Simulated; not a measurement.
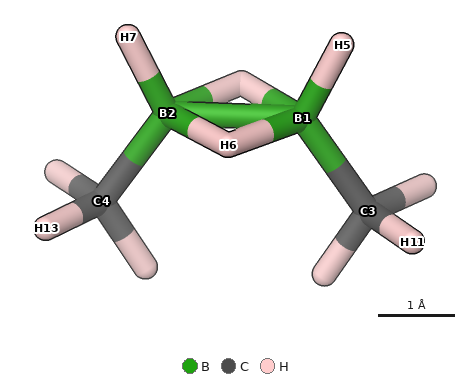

*The structure (stick view, seen at a tilt; atoms are numbered from 1 in the order of the input).*

Bond lengths as drawn: B–B 1.79 Å, B–C 1.58 Å, B–H 1.21 to 1.33 Å and C–H 1.10 Å.

## Run report: C2H10B2, single-point calculation

The run: single-point calculation of C2H10B2. Method and program: RHF/STO-3G.

The geometry comes from this level: PBE0-D4/def2-SVP.

What the program printed
```
Functional definition: HF
  name "HF"
  cite "Fock, Z. Phys. 61, 126 (1930) doi:10.1007/BF01340294"
  parent pbe
  exchange = exact_x
  correlation = 0
these checks for a lower state are left out or cut short: starts
412 factors; integrals over basis functions are off by at most 1.1e-4 eV
mean field evaluation 1: about -3518.0903 eV, gradient 1.7e1 eV
mean field evaluation 2: about -3518.2535 eV, gradient 1.7e1 eV
mean field evaluation 4: about -3519.5594 eV, gradient 5.0e-1 eV
mean field evaluation 8: about -3519.5595 eV, gradient 1.2e-5 eV
mean field -3519.55950202 eV, -129.3414260562 hartree, gradient 4.2e-5 eV, S^2 0.000000; 0 other end points of the search recorded, 0 dependent functions left out
reference -3519.55950202 eV, -129.3414260562 hartree; 16, 16 occupied and 14, 14 virtual orbitals, 412 factors
Total energy: -3519.55950202 eV, -129.3414260562 hartree
Checks for a lower state left out: starts
```

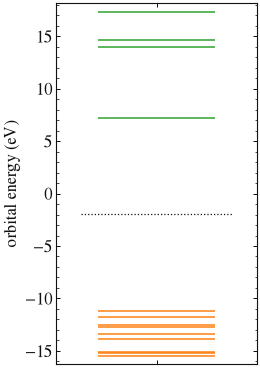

*Orbital energies near the frontier; the dotted line parts filled from empty levels, and levels within 0.02 eV of each other stand side by side.*

Highest filled −11.24 eV, lowest empty 7.25 eV, 18.49 eV apart.

The run was set up as follows.

Input
```yaml
crystal:
  periodic: [false, false, false]
  atoms:
    - {symbol: B, position_ang: [0.534317, 0.991890, -0.250706]}
    - {symbol: B, position_ang: [0.775523, -0.517026, 0.680771]}
    - {symbol: C, position_ang: [-0.765627, 1.299777, -1.092628]}
    - {symbol: C, position_ang: [-0.288725, -1.681714, 0.746941]}
    - {symbol: H, position_ang: [1.444807, 1.786259, -0.200226]}
    - {symbol: H, position_ang: [1.089678, -0.177232, -0.569313]}
    - {symbol: H, position_ang: [1.826468, -0.600951, 1.273252]}
    - {symbol: H, position_ang: [0.264266, 0.668091, 1.013895]}
    - {symbol: H, position_ang: [-1.233621, 2.231804, -0.734657]}
    - {symbol: H, position_ang: [-1.526024, 0.505473, -1.066444]}
    - {symbol: H, position_ang: [-0.497219, 1.480411, -2.146726]}
    - {symbol: H, position_ang: [-0.572019, -1.873822, 1.795059]}
    - {symbol: H, position_ang: [0.157026, -2.619719, 0.376247]}
    - {symbol: H, position_ang: [-1.208860, -1.493241, 0.174525]}
basis:
  gaussian: {orbitals: STO-3G}
hamiltonian: {xc: hf}
scf: {omitted_lower_state_checks: [starts]}
output: {orbitals: {seedname: orbitals}}
```

Command:
```bash
dft run in.yaml --threads 2 --pin off --events-out ev --progress --plain --max-ram 4352MiB
```

Summary

- outcome: converged
- total energy: −3519.5595 eV
- SCF solution under orbital rotations: stable
- HOMO: −11.24 eV
- LUMO: 7.25 eV
- hardware: 2 threads of Arm Neoverse V1, 23 GiB of memory available, shared host
- peak memory: 0.12 GiB

Cost: the run behind this (14 atoms in its input) took 0.15 s of wall time on 2 threads of Arm Neoverse V1. The machine was shared with other jobs. The program was a development build.
